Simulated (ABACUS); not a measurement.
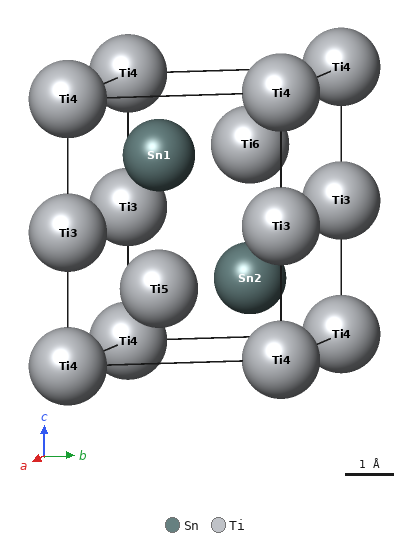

Figure 1. The input geometry (spheres-only view of the cell of the calculation, seen slightly off an axis; atoms are numbered from 1 in the order of the input). An atom can appear more than once, as a periodic image.

**Run report: Ti2Sn, band-structure run (part 1 of 2)**

Ti2Sn (6 atoms in the cell), computed with Kohn-Sham DFT of a periodic cell, PBEsol, PseudoDojo NC SR 0.5 PBE stringent, no spin polarisation (ABACUS 3.10.1).

The structure derives from an entry of the Crystallography Open Database. It belongs to a series of runs on one base structure; here: bands on the converged density.

The input
```
INPUT_PARAMETERS
suffix              Ti2Sn
calculation         nscf
basis_type          pw
pseudo_dir          ./
symmetry            -1
dft_functional      pbesol
ecutwfc             103.0
pseudo_rcut         7
nspin               1
nbands              62
ks_solver           dav
smearing_method     fd
smearing_sigma      0.00367493
scf_thr             1e-08
scf_nmax            100
mixing_type         broyden
mixing_beta         0.7
init_chg            file
pw_diag_thr         1e-07
out_band            1
kpar                4
```

File STRU
```
ATOMIC_SPECIES
Sn 118.7100 Sn.upf
Ti 47.8670 Ti.upf

LATTICE_CONSTANT
1.8897261246

LATTICE_VECTORS
4.6530000000 0.0000000000 0.0000000000
-2.3265000000 4.0296162038 0.0000000000
0.0000000000 0.0000000000 5.7000000000

ATOMIC_POSITIONS
Direct

Sn
0.0
2
0.6666666667 0.3333333333 0.7500000000 1 1 1
0.3333333333 0.6666666667 0.2500000000 1 1 1

Ti
0.0
4
0.0000000000 0.0000000000 0.5000000000 1 1 1
0.0000000000 0.0000000000 0.0000000000 1 1 1
0.6666666667 0.3333333333 0.2500000000 1 1 1
0.3333333333 0.6666666667 0.7500000000 1 1 1
```

File KPT
```
K_POINTS
12
Line
0.00000000 0.00000000 0.00000000 6 // G
0.50000000 0.00000000 0.00000000 6 // M
0.33333333 0.33333333 0.00000000 6 // K
0.00000000 0.00000000 0.00000000 6 // G
0.00000000 0.00000000 0.50000000 6 // A
0.50000000 0.00000000 0.50000000 6 // L
0.33333333 0.33333333 0.50000000 6 // H
0.00000000 0.00000000 0.50000000 1 // A
0.50000000 0.00000000 0.50000000 6 // L
0.50000000 0.00000000 0.00000000 1 // M
0.33333333 0.33333333 0.00000000 6 // K
0.33333333 0.33333333 0.50000000 1 // H
```

Machine: 4 threads of Intel Xeon (Sapphire Rapids), 32 GiB of memory available, shared host.

Command:
```bash
OMP_NUM_THREADS=1 mpirun -np 4 abacus > log
```

Output
```
ABACUS v3.10.1

               Atomic-orbital Based Ab-initio Computation at UStc

 ------------------------------------------------------------------------------------

 READING GENERAL INFORMATION
                           global_out_dir = OUT.Ti2Sn/
                           global_in_card = INPUT
                               pseudo_dir = ./
                              orbital_dir =
                                    DSIZE = 4
                                    GSIZE = 1

 READING UNITCELL INFORMATION
                                    ntype = 2
                  lattice constant (Bohr) = 1.88973
              lattice constant (Angstrom) = 1

 READING ATOM TYPE 1
                               atom label = Sn
                      L=0, number of zeta = 1
                      L=1, number of zeta = 1
                      L=2, number of zeta = 1
             number of atom for this type = 2

 READING ATOM TYPE 2
                               atom label = Ti
                      L=0, number of zeta = 1
                      L=1, number of zeta = 1
                      L=2, number of zeta = 1
             number of atom for this type = 4

                        TOTAL ATOM NUMBER = 6
DIRECT COORDINATES
    atom                   x                   y                   z     mag                  vx                  vy                  vz
taud_Sn1            0.6666666667        0.3333333333        0.7500000000  0.0000        0.0000000000        0.0000000000        0.0000000000
taud_Sn2            0.3333333333        0.6666666667        0.2500000000  0.0000        0.0000000000        0.0000000000        0.0000000000
taud_Ti1            0.0000000000        0.0000000000        0.5000000000  0.0000        0.0000000000        0.0000000000        0.0000000000
taud_Ti2            0.0000000000        0.0000000000        0.0000000000  0.0000        0.0000000000        0.0000000000        0.0000000000
taud_Ti3            0.6666666667        0.3333333333        0.2500000000  0.0000        0.0000000000        0.0000000000        0.0000000000
taud_Ti4            0.3333333333        0.6666666667        0.7500000000  0.0000        0.0000000000        0.0000000000        0.0000000000

                          Volume (Bohr^3) = 721.221
                             Volume (A^3) = 106.874

 Lattice vectors: (Cartesian coordinate: in unit of a_0)
               +4.653                  +0                  +0
              -2.3265            +4.02962                  +0
                   +0                  +0                +5.7
 Reciprocal vectors: (Cartesian coordinate: in unit of 2 pi/a_0)
            +0.214915           +0.124081                  -0
                   -0           +0.248163                  -0
                   +0                  -0           +0.175439
 The esolver type has been set to : ksdft_pw

                PAO radial cut off (Bohr) = 7

 Read in pseudopotential file is Sn.upf
                     pseudopotential type = NC
          exchange-correlation functional = PBE
                 nonlocal core correction = 1
                        valence electrons = 22
                                     lmax = 2
                           number of zeta = 5
                     number of projectors = 6
                           L of projector = 0
                           L of projector = 0
                           L of projector = 1
                           L of projector = 1
                           L of projector = 2
                           L of projector = 2
 XC functional updated to : pbesol
          exchange-correlation functional = PBESOL
                PAO radial cut off (Bohr) = 7

 Read in pseudopotential file is Ti.upf
                     pseudopotential type = NC
          exchange-correlation functional = PBE
                 nonlocal core correction = 1
                        valence electrons = 12
                                     lmax = 2
                           number of zeta = 4
                     number of projectors = 6
                           L of projector = 0
                           L of projector = 0
                           L of projector = 1
                           L of projector = 1
                           L of projector = 2
                           L of projector = 2
 XC functional updated to : pbesol
          exchange-correlation functional = PBESOL
     initial pseudo atomic orbital number = 66

 SETUP THE ELECTRONS NUMBER
            electron number of element Sn = 22
      total electron number of element Sn = 44
            electron number of element Ti = 12
      total electron number of element Ti = 48
            AUTOSET number of electrons:  = 92
                           occupied bands = 46
                                   NBANDS = 62
                                   NLOCAL = 54

%%%%%%%%%%%%%%%%%%%%%%%%%%%%%%%%%%%%%%%%%%%%%%%%%%%%%%%%%%%%%%%%%%%%%%%%%%%%%%%%%%%%%%%%%%%%%%%%%%%%%%%%%%
 Warning: the number of valence electrons in pseudopotential > 4 for Sn: [Kr] 4d10 5s2 5p2
 Warning: the number of valence electrons in pseudopotential > 4 for Ti: [Ar] 3d2 4s2
 Pseudopotentials with additional electrons can yield (more) accurate outcomes, but may be less efficient.
 If you're confident that your chosen pseudopotential is appropriate, you can safely ignore this warning.
%%%%%%%%%%%%%%%%%%%%%%%%%%%%%%%%%%%%%%%%%%%%%%%%%%%%%%%%%%%%%%%%%%%%%%%%%%%%%%%%%%%%%%%%%%%%%%%%%%%%%%%%%%

 SETUP THE PLANE WAVE BASIS
 energy cutoff for charge/potential (unit:Ry) = 412
            fft grid for charge/potential = [ 60, 60, 72 ]
                        fft grid division = [ 1, 1, 1 ]
        big fft grid for charge/potential = [ 60, 60, 72 ]
                                     nbxx = 259200
                                     nrxx = 259200

 SETUP PLANE WAVES FOR CHARGE/POTENTIAL
                    number of plane waves = 101841
                         number of sticks = 2209

 PARALLEL PW FOR CHARGE/POTENTIAL
     PROC   COLUMNS(POT)             PW
        1           2209         101841
 --------------- sum -------------------
        1           2209         101841
                            number of |g| = 4314
                                  max |g| = 37.2587
                                  min |g| = 0

----------- Double Check Mixing Parameters Begin ------------
mixing_type: broyden
mixing_beta: 0.7
mixing_gg0: 1
mixing_gg0_min: 0.1
mixing_ndim: 8
----------- Double Check Mixing Parameters End ------------

 SETUP K-POINTS
                                    nspin = 1
                                   nkstot = 57
K-POINTS DIRECT COORDINATES
 KPOINTS    DIRECT_X    DIRECT_Y    DIRECT_Z  WEIGHT
       1  0.00000000  0.00000000  0.00000000  1.0000
       2  0.08333333  0.00000000  0.00000000  1.0000
       3  0.16666667  0.00000000  0.00000000  1.0000
       4  0.25000000  0.00000000  0.00000000  1.0000
       5  0.33333333  0.00000000  0.00000000  1.0000
       6  0.41666667  0.00000000  0.00000000  1.0000
       7  0.50000000  0.00000000  0.00000000  1.0000
       8  0.47222222  0.05555555  0.00000000  1.0000
       9  0.44444444  0.11111111  0.00000000  1.0000
      10  0.41666666  0.16666666  0.00000000  1.0000
      11  0.38888889  0.22222222  0.00000000  1.0000
      12  0.36111111  0.27777778  0.00000000  1.0000
      13  0.33333333  0.33333333  0.00000000  1.0000
      14  0.27777778  0.27777778  0.00000000  1.0000
      15  0.22222222  0.22222222  0.00000000  1.0000
      16  0.16666666  0.16666666  0.00000000  1.0000
      17  0.11111111  0.11111111  0.00000000  1.0000
      18  0.05555555  0.05555555  0.00000000  1.0000
      19  0.00000000  0.00000000  0.00000000  1.0000
      20  0.00000000  0.00000000  0.08333333  1.0000
      21  0.00000000  0.00000000  0.16666667  1.0000
      22  0.00000000  0.00000000  0.25000000  1.0000
      23  0.00000000  0.00000000  0.33333333  1.0000
      24  0.00000000  0.00000000  0.41666667  1.0000
      25  0.00000000  0.00000000  0.50000000  1.0000
      26  0.08333333  0.00000000  0.50000000  1.0000
      27  0.16666667  0.00000000  0.50000000  1.0000
      28  0.25000000  0.00000000  0.50000000  1.0000
      29  0.33333333  0.00000000  0.50000000  1.0000
      30  0.41666667  0.00000000  0.50000000  1.0000
[... 27 further k points ...]

           k-point number in this process = 15
       minimum distributed K point number = 14

[... K-POINTS CARTESIAN COORDINATES: 15 rows ...]

[... K-POINTS DIRECT COORDINATES: 15 rows ...]

 SETUP PLANE WAVES FOR WAVE FUNCTIONS
     energy cutoff for wavefunc (unit:Ry) = 103
              fft grid for wave functions = [ 60, 60, 72 ]
                    number of plane waves = 14695
                         number of sticks = 595

 PARALLEL PW FOR WAVE FUNCTIONS
     PROC   COLUMNS(POT)             PW
        1            595          14695
 --------------- sum -------------------
        1            595          14695

 SETUP NONLOCAL PSEUDOPOTENTIALS IN PLANE WAVE BASIS
 Sn non-local projectors:
 projector 1 L=0
 projector 2 L=0
 projector 3 L=1
 projector 4 L=1
 projector 5 L=2
 projector 6 L=2
 Ti non-local projectors:
 projector 1 L=0
 projector 2 L=0
 projector 3 L=1
 projector 4 L=1
 projector 5 L=2
 projector 6 L=2
      TOTAL NUMBER OF NONLOCAL PROJECTORS = 108

 Init Non-Local PseudoPotential table :
 Init Non-Local-Pseudopotential done.

                                     npwx = 12765

 Make real space PAO into reciprocal space.
       max mesh points in Pseudopotential = 701
     dq(describe PAO in reciprocal space) = 0.01
                                    max q = 1222

 number of pseudo atomic orbitals for Sn is 5
WARNING: norm of atomic wavefunction # 4 of atomic type Sn is 0.999783, renormalized
WARNING: norm of atomic wavefunction # 5 of atomic type Sn is 0.992072, renormalized

 number of pseudo atomic orbitals for Ti is 4
WARNING: norm of atomic wavefunction # 3 of atomic type Ti is 0.999499, renormalized
WARNING: norm of atomic wavefunction # 4 of atomic type Ti is 0.990412, renormalized

 -------------------------------------------
 NONSELF-CONSISTENT
 -------------------------------------------
                                 init_chg = file
 try to read charge from file
 Read in the charge density: OUT.Ti2Sn//Ti2Sn-CHARGE-DENSITY.restart

 PW ALGORITHM --------------- ION=   1  ELEC=   1--------------------------------

 k(1/57) Iter steps (avg)=10 threshold=1e-07

 k(2/57) Iter steps (avg)=10 threshold=1e-07
 k(3/57) Iter steps (avg)=9 threshold=1e-07
 k(4/57) Iter steps (avg)=9 threshold=1e-07
 k(5/57) Iter steps (avg)=12 threshold=1e-07
 k(6/57) Iter steps (avg)=12 threshold=1e-07
 k(7/57) Iter steps (avg)=11 threshold=1e-07
 k(8/57) Iter steps (avg)=12 threshold=1e-07
 k(9/57) Iter steps (avg)=9 threshold=1e-07
 k(10/57) Iter steps (avg)=9 threshold=1e-07
 k(11/57) Iter steps (avg)=9 threshold=1e-07
 k(12/57) Iter steps (avg)=9 threshold=1e-07
 k(13/57) Iter steps (avg)=10 threshold=1e-07
 k(14/57) Iter steps (avg)=9 threshold=1e-07
 k(15/57) Iter steps (avg)=9 threshold=1e-07
[... levels at 15 k points of this process ...]

 Density error is 0.00000000000
                          Error Threshold = 1.00000000000e-07
----------------------------------------------------------
     Energy           Rydberg                 eV
----------------------------------------------------------
 E_KohnSham     -1359.6831322058     -18499.4380724860
 E_KS(sigma->0) -1359.6824658756     -18499.4290065991
 E_Harris       -1359.6831322058     -18499.4380724860
 E_band         -134.2257975589      -1826.2356653952
 E_one_elec     -679.7308430075      -9248.2125712451
 E_Hartree      361.4496502961       4917.7747841337
 E_xc           -176.6365132741      -2403.2630553807
 E_Ewald        -864.7640935599      -11765.7190982202
 E_entropy(-TS) -0.0013326603        -0.0181317737
 E_descf        0.0000000000         0.0000000000
 E_exx          0.0000000000         0.0000000000
 E_Fermi        1.1561242159         15.7298769319
----------------------------------------------------------

 charge density convergence is achieved
 final etot is -18499.438072 eV
 EFERMI = 15.729876932 eV
```

Timing: the ABACUS run behind this (6 atoms in its input, one SCF iteration) needed 80 s (wall time) on 4 MPI ranks of Intel Xeon Platinum 8488C (Sapphire Rapids). The machine was shared with other jobs.
